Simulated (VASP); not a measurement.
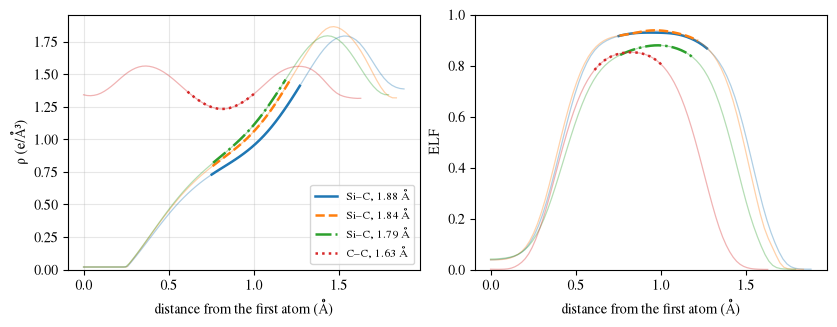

*Si₇C₈ (cell with a defect). Valence pseudo-density and electron localisation function along straight lines between neighbouring atoms. Thin, pale parts lie inside the atomic spheres.*

Not relaxed (largest force 1.9 eV/Å); computed pressure about 3 GPa in this cell.

All numbers below come from VASP Kohn-Sham DFT of a periodic cell, PBE, VASP PAW PBE potentials, recommended in VASP.

The density is the valence pseudo-density of a PAW calculation; it isn't the true density close to the nuclei.

Compare the contacts.

Answer. Si–C (1.88 Å): ρ at the midpoint is about 0.89 e/Å³; the ELF peaks at about 0.95 between the atoms (localised, covalent bonding).
Si–C (1.84 Å): ρ is about 0.96 e/Å³ halfway; the ELF peaks at about 0.95 between the atoms: localised, covalent bonding.
Si–C (1.79 Å): ρ is about 0.97 e/Å³ halfway; the ELF peaks at about 0.90 between the atoms; localised, covalent bonding.
C–C (1.63 Å): ρ at the midpoint is about 1.2 e/Å³; the ELF peaks at about 0.85 between the atoms; a shared electron pair.

Run time: the PBE single point behind this (15 atoms in its input) took 3.4 min of wall time on one MPI rank of Intel Xeon Platinum 8259CL (Skylake/Cascade Lake). Launch command: `mpirun -np 1 vasp_std > vasp.out`. The host was shared with other jobs.
